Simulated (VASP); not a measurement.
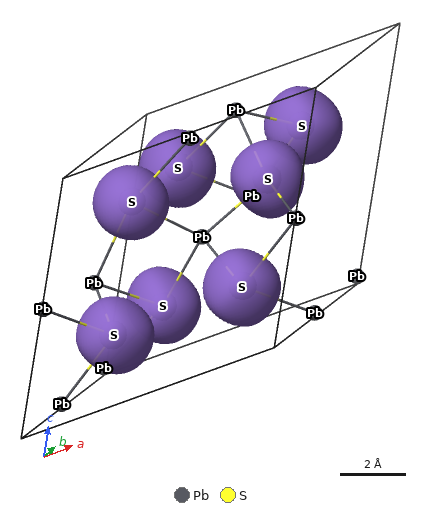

*Pb$_{8}$S$_{7}$ (cell with a defect). Isosurface of the electron localisation function at 0.7 (purple), seen slightly off an axis. Core shells and regions of very low density are left out. Sticks mark near contacts.*

Not relaxed (largest force 0.8 eV/Å); computed pressure about −3 GPa in this cell.

Theory: VASP 6.6.1, VASP Kohn-Sham DFT of a periodic cell, LDA, VASP PAW LDA potentials, recommended.

In a PAW calculation such maps are meaningful between the atoms, not at the nuclei.

```yaml
crystal:
  lattice:
    - [0.00000, 5.97292, 5.97292]
    - [5.97292, 0.00000, 5.97292]
    - [5.97292, 5.97292, 0.00000]
  atoms:
    - { symbol: Pb, position: [0.00332, 0.96164, 0.03557] }
    - { symbol: Pb, position: [0.99810, 0.02313, 0.49264] }
    - { symbol: Pb, position: [0.99828, 0.48019, 0.01574] }
    - { symbol: Pb, position: [0.04446, 0.51192, 0.45806] }
    - { symbol: Pb, position: [0.49991, 0.01856, 0.97560] }
    - { symbol: Pb, position: [0.50887, 0.96359, 0.51687] }
    - { symbol: Pb, position: [0.52556, 0.49820, 0.95561] }
    - { symbol: Pb, position: [0.47455, 0.48055, 0.49136] }
    - { symbol: S, position: [0.24011, 0.25907, 0.24989] }
    - { symbol: S, position: [0.23198, 0.23271, 0.77039] }
    - { symbol: S, position: [0.25718, 0.80459, 0.22197] }
    - { symbol: S, position: [0.24353, 0.75356, 0.77070] }
    - { symbol: S, position: [0.74980, 0.24399, 0.26186] }
    - { symbol: S, position: [0.74428, 0.37091, 0.64425] }
    - { symbol: S, position: [0.72991, 0.76611, 0.75851] }
```

**Identify the bonds, lone pairs and shells in this picture.**

The ELF exceeds this value in seven regions wrapped around S (the valence shell of each), counted in one cell of 15 atoms. Regions shared between cells count once.

Values along the shortest contacts:
Pb–S (2.70 Å): the ELF peaks at about 0.85 in the valence shell of S, 0.8 Å from its nucleus, and drops to about 0.25 between the two atoms. Pb–S (2.78 Å): the ELF peaks at about 0.85 in the valence shell of S, 0.8 Å from its nucleus, and drops to about 0.25 between the two atoms.

Run time: the LDA single point behind this (15 atoms in its input) needed 9.6 min of wall time on one MPI rank of Intel Xeon 6975P-C (Granite Rapids). Launch command: `mpirun -np 1 vasp_std > vasp.out`. The host was shared with other jobs, which can slow a run.
